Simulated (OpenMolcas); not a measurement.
As$_{2}$: geometry relaxation (part 1 of 4)

System: As$_{2}$.
Method: PBE0/def2-SVP, RKS (OpenMolcas 26.06).

The geometry comes from this level: PBE0-D4/def2-TZVP.

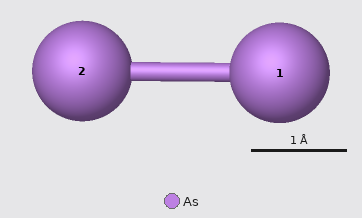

**Figure 1.** The input geometry (ball-and-stick view, seen on its broad side; atoms are numbered from 1 in the order of the input).

## Summary

- outcome: converged
- total energy: −4470.665066 hartree
- basis functions: 64
- HOMO: −7.44 eV
- LUMO: −2.56 eV
- dipole moment: 0.00 debye
- zero-point energy: 0.001066 hartree
- wavenumbers, lowest and highest: 468 cm⁻¹
- hardware: 1 thread of AMD EPYC (Zen 3), 128 GiB of memory available, shared host
- wall time: 44 s
- peak memory: 0.4 GiB

## The input
```
* As2 Kohn-Sham DFT

&GATEWAY
 BasLib
 $CurrDir
 Coord
 mol.xyz
 Basis
 def2-SVP
 Group
 NoSym
>>> EXPORT MOLCAS_MAXITER=50
>>> Do While

&SEWARD

&SCF
 KSDFT
 PBE0
 PrOrbitals
 0

&SLAPAF
>>> EndDo
>>> COPY $Project.Opt.xyz $CurrDir/final.xyz
>>> COPY $Project.slapaf.h5 $CurrDir/final.slapaf.h5

&MCKINLEY
```

## File mol.xyz
```
2

As     0.000000     0.000000     0.002480
As     0.000000     0.000000     2.091490
```

Run as:
```bash
export MOLCAS_MEM=1860
pymolcas job.input > job.log
```

## Output
```
--- Start Module: gateway ---

                                              &GATEWAY

                       available to each process: 1.9 GB of memory, 1 thread

 Basis Set     1 Label: AS.DEF2-SVP
 Basis set is read from library:.
 basistype.tbl is not found

++    Symmetry information:
      ---------------------

                    Character Table for C1

                             E
                    a        1  x, y, xy, Rz, z, xz, Ry, yz, Rx, I
--

++    Basis set information:
      ----------------------

      Basis set label: AS.DEF2-SVP.........

      Electronic valence basis set:
      ------------------
      Associated Effective Charge  33.000000 au
      Associated Actual Charge     33.000000 au
      Nuclear Model: Point charge

      Shell  nPrim  nBasis  Cartesian Spherical Contaminant
         s      14       5        X
         p      10       4        X
         d       6       3                 X
--

++    Molecular structure info:
      -------------------------

                    ************************************************
                    **** Cartesian Coordinates / bohr, angstrom ****
                    ************************************************

     Center  Label                x              y              z                     x              y              z
        1      AS1              0.000000       0.000000       0.004687              0.000000       0.000000       0.002480
        2      AS2              0.000000       0.000000       3.952343              0.000000       0.000000       2.091490
--

            Nuclear Potential Energy            275.85984858 au

--- Stop Module: gateway /rc=_RC_ALL_IS_WELL_ ---

>>> EXPORT MOLCAS_MAXITER = 50

--- Start Module: seward ---

                                              &SEWARD

                       available to each process: 1.9 GB of memory, 1 thread

               SEWARD will generate:
                  Multipole Moment integrals up to order  2
                  Kinetic Energy integrals
                  Nuclear Attraction integrals (point charge)
                  One-Electron Hamiltonian integrals
                  Velocity integrals
                  Orbital angular momentum around (  0.0000   0.0000   1.9785 )
                  Velocity quadrupole around (  0.0000   0.0000   1.9785 )
                  Two-Electron Repulsion integrals

                   Integrals are discarded if absolute value <: 1.00E-14
                   Integral cutoff threshold is set to       <: 1.00E-16

            Nuclear Potential Energy            275.85984858 au

      Basis set specifications :
      Symmetry species         a
      Basis functions           64

--- Stop Module: seward /rc=_RC_ALL_IS_WELL_ ---
--- Module seward spent 2 seconds ---

--- Start Module: scf ---

                                                &SCF

                       available to each process: 1.9 GB of memory, 1 thread

 ###############################################################################
 ###     Minimized-density-differences option turned off!                    ###
 ###############################################################################
++    Input section:
      --------------

      Header of the integral files:

      Cartesian coordinates in angstrom:
      -----------------------------------------------------
      No.  Label        X            Y            Z
      -----------------------------------------------------
       1   AS1        0.00000000   0.00000000   0.00248000
       2   AS2        0.00000000   0.00000000   2.09149000
      -----------------------------------------------------
      Nuclear repulsion energy =  275.85984858
--

++    Orbital specifications:
      -----------------------

      Symmetry species               1
                                     a
      Frozen orbitals                0
      Occupied orbitals             33
      Secondary orbitals            31
      Deleted orbitals               0
      Total number of orbitals      64
      Number of basis functions     64
--

      Molecular charge                           0.000

      Numerical integration parameters
      --------------------------------
      Radial quadrature type:                         MHL
      Size of radial grid:                            75
      Lebedev angular grid:                           29
      Angular grid pruned with the crowding factor:  3.00E+00
                                 and fading factor:  6.00E+00
      Screening threshold for integral computation:   1.00E-11
      Radial quadrature accuracy:                     1.00E-25
      Maximum batch size:                             128
      AO values are stored on disk
      The same grid will be used for all iterations.

      DFT functional specifications
      -----------------------------
      Using Libxc version: 6.2.2
      Please cite the following reference:
      S. Lehtola, C. Steigemann, M. J.T. Oliveira, and M. A.L. Marques.,  SoftwareX 7, 1–5 (2018) doi:10.1016/j.softx.2017.11.002

      * PBEH (PBE0)

++    Optimization specifications:
      ----------------------------

      SCF Algorithm: Conventional
      D(i)-D(i-1) density differences are used
      Number of density matrices in core                 5
      Maximum number of NDDO SCF iterations            400
      Maximum number of HF SCF iterations              400
      Threshold for SCF energy change             1.00E-09
      Threshold for density matrix                1.00E-04
      Threshold for Fock matrix                   1.50E-04
      Threshold for linear dependence             1.00E-09
      Threshold at which DIIS is turned on        1.50E-01
      Maximum depth in the DIIS procedure                5
      Maximum depth in the BFGS Hessian update          30
      Threshold at which QNR/C2DIIS is turned on  7.50E-02
      Threshold for Norm(delta) (QNR/C2DIIS)      1.00E-03
      All orbitals punched on: SCFORB
--

      Input vectors read from INPORB
      Orbital file label: *Guess orbitals

++ Convergence information
                                   PBE0       iterations: Energy and convergence statistics

Iter     Tot. PBE0       One-elec.       Two-elec.     Energy      Max Dij or  Max Fij      DNorm      TNorm      AccCon     Time
         Energy          Energy          Energy        Change      Delta Norm                                                in Sec.

 The total and one-electron energies are shifted by a value of      4000. a.u.

   1  -470.538056624 -2899.392004234  2152.994099030   0.00E+00    3.21E-01*   3.06E-01*    1.42E+01   4.75E+02   None         0.
   2  -470.619989291 -2907.884256787  2161.404418916  -8.19E-02*   1.64E-01*   6.22E-02*    1.89E+00   4.76E+02   EDIIS        0.
   3  -470.653379081 -2901.043621191  2154.530393529  -3.34E-02*   8.09E-02*   3.12E-02*    8.18E-01   4.75E+02   EDIIS        0.
   4  -470.661731703 -2905.982497577  2159.460917294  -8.35E-03*   6.49E-03*   9.77E-03*    3.97E-01   4.76E+02   c2DIIS       0.
   5  -470.665018650 -2903.715782704  2157.190915473  -3.29E-03*   5.11E-03*   2.66E-03*    3.90E-02   4.75E+02   QNRc2DIIS    0.
   6  -470.665038759 -2904.089654852  2157.564767513  -2.01E-05*   1.95E-03*   2.08E-03*    2.44E-02   4.75E+02   QNRc2DIIS    0.
   7  -470.665062140 -2903.896717007  2157.371806287  -2.34E-05*   2.20E-04    1.04E-04     1.03E-02   4.75E+02   QNRc2DIIS    0.
   8  -470.665062266 -2903.912785519  2157.387874673  -1.26E-07*   8.14E-06    3.83E-06     1.10E-03   4.75E+02   QNRc2DIIS    0.
   9  -470.665062266 -2903.912412280  2157.387501434  -1.51E-10    8.80E-07    3.12E-07     4.98E-05   4.75E+02   QNRc2DIIS    0.

       Convergence after   9 Iterations
--

 *****************************************************************************************************************************
 *                                             SCF/KS-DFT Program, Final results                                             *
 *                                                       Final Results                                                       *
 *****************************************************************************************************************************

::    Total KS-DFT energy                           -4470.6650622662
      One-electron energy                           -6903.9124122799
      Two-electron energy                            2157.3875014335
      Nuclear repulsion energy                        275.8598485801
      Kinetic energy (interpolated)                  4465.6382057487
      Virial theorem                                    1.0011256748
      Total spin, S(S+1)                                0.0000000000
      Total spin, S                                     0.0000000000
      Max non-diagonal density matrix element           0.0000009081
      Max non-diagonal Fock matrix element              0.0000000621

      No orbitals printed

++    Molecular charges:
      ------------------

      Mulliken charges per centre
      ---------------------------

                AS1     AS2
      Total   33.0000 33.0000

      N-E      0.0000 -0.0000

      Total electronic charge=   66.000000

      Total            charge=   -0.000000
--

++    Molecular properties:
      ---------------------

      Charge (e):
                      =   -0.0000
      Dipole Moment (debye):
      Origin of the operator (angstrom)=    0.0000    0.0000    1.0470
                   X=  3.3985E-16               Y=  2.5869E-14               Z= -9.4630E-09           Total=  9.4630E-09
      Quadrupole Moment (debye*angstrom):
      Origin of the operator (angstrom)=    0.0000    0.0000    1.0470
                  XX= -3.5218E+01              XY=  3.1901E-15              XZ= -4.5877E-15              YY= -3.5218E+01
                  YZ= -5.6869E-15              ZZ= -3.4420E+01
      In traceless form (debye*angstrom)
                  XX= -3.9902E-01              XY=  4.7851E-15              XZ= -6.8816E-15              YY= -3.9902E-01
                  YZ= -8.5304E-15              ZZ=  7.9804E-01
--

--- Stop Module: scf /rc=_RC_ALL_IS_WELL_ ---
--- Module scf spent 3 seconds ---

--- Start Module: slapaf ---

                                              &SLAPAF

                       available to each process: 1.9 GB of memory, 1 thread

--- Stop Module: slapaf /rc=_RC_INVOKED_OTHER_MODULE_ ---

--- Start Module: alaska ---

                                              &ALASKA

                       available to each process: 1.9 GB of memory, 1 thread

                     Threshold for contributions to the gradient: 1.000E-07

                    ********************************************
                    * Symmetry Adapted Cartesian Displacements *
                    ********************************************

           Irreducible representation : a
           Basis function(s) of irrep: x, y, xy, Rz, z, xz, Ry, yz, Rx, I

 Basis Label        Type   Center Phase
   1   AS1          x         1     1
   2   AS1          y         1     1
   3   AS1          z         1     1
   4   AS2          x         2     1
   5   AS2          y         2     1
   6   AS2          z         2     1

                     No automatic utilization of translational and rotational invariance of the energy is employed.

 Rotational correction to the DFT gradient is turned off due to close-to-degeneracy problems!

 DFT contribution computed for a moving grid.

 Conventional ERI gradients!

 **************************************************
 *              Molecular gradients               *
 **************************************************

  Irreducible representation: a
 ------------------------------------------------------------------------------------------
                              X                       Y                       Z
 ------------------------------------------------------------------------------------------
  AS1               8.07578070573572E-16    3.43380767044366E-16    1.48008204328676E-03
  AS2              -8.08865560653405E-16   -3.70675503797132E-16   -1.48008204334360E-03
 ------------------------------------------------------------------------------------------

--- Stop Module: alaska /rc=_RC_ALL_IS_WELL_ ---
--- Module alaska spent 2 seconds ---

--- Start Module: slapaf ---

                                              &SLAPAF

                       available to each process: 1.9 GB of memory, 1 thread

++       Slapaf input parameters:
         ------------------------

 Maximum number of iterations:                50
 Convergence test a la Schlegel.
 Convergence criterion on gradient/para.<=: 3.0E-04
 Convergence criterion on step/parameter<=: 3.0E-04
 Convergence criterion on energy change <=: 0.0E+00
 Parameters for step-restricted optimization
 Maximum step length (initial seed):       3.00E-01

 -RFO activated with parameters:
   Maximum number of data points used in RFO:      5
 Line search is performed

 -Optimization for minimum.
  Optimization method: RS-RFO.

 -Initial Hessian guessed by Hessian Model Function (HMF).
  HMF augmented with weak interactions.

 -Hessian update method: Broyden-Fletcher-Goldfarb-Shanno
  Maximum number of points in Hessian update:  5

 -Relaxation will be done on non-redundant internal coordinates, based on
  force constant weighted redundant internal coordinates.

--

 ******************************************
 * Statistics of the internal coordinates *
 ******************************************
 Translations and Rotations:         0
 Bonds                     :         1
 Angles                    :         0
 Torsions                  :         0
 Out-of-plane angles       :         0
```
